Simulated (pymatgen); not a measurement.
# X-ray and neutron powder patterns of CoMo₂S₄

CoMo₂S₄ in the monoclinic space group C2/m; a = 12.696 Å, b = 3.277 Å, c = 5.897 Å and β = 115.5°. Both patterns were computed from this one structure by kinematic theory, for Cu Kα₁ radiation (1.5406 Å) and neutrons of 1.1545 Å (nuclear scattering alone). The axis Q = 4π sin θ/λ doesn’t depend on the wavelength, so lines of the same planes stand at the same place.

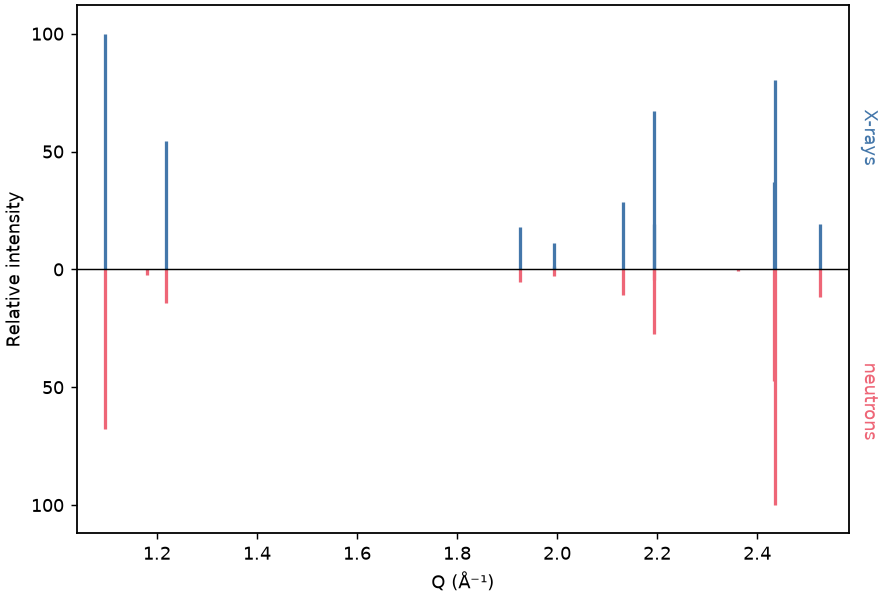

In the range that both cover, (200) (d = 5.730 Å) is the strongest line with X-rays and (111) (d = 2.581 Å) with neutrons. (201̄) goes from 54 % with X-rays to 14 % with neutrons. X-rays scatter from electrons, so Mo with 42 of them outweighs S with 16, and the atoms' scattering falls off towards high Q. Neutrons scatter from nuclei, without such a fall-off, and with scattering lengths that have nothing to do with the number of electrons: 6.7 fm for Mo, 2.5 fm for Co and 2.8 fm for S. The X-ray pattern was computed with B factors of 1.4 to 1.8 Å², the neutron pattern with the atoms at rest. Both patterns are scaled to their strongest line in the range shown; lines under about 1 % are missing.

Run times and hardware (pymatgen, CoMo2S4), all on 1 thread of Arm Neoverse V1, shared host:

| run | wall time |
| --- | --- |
| X-ray powder pattern | 2 s |
| neutron powder pattern | 1.4 s |
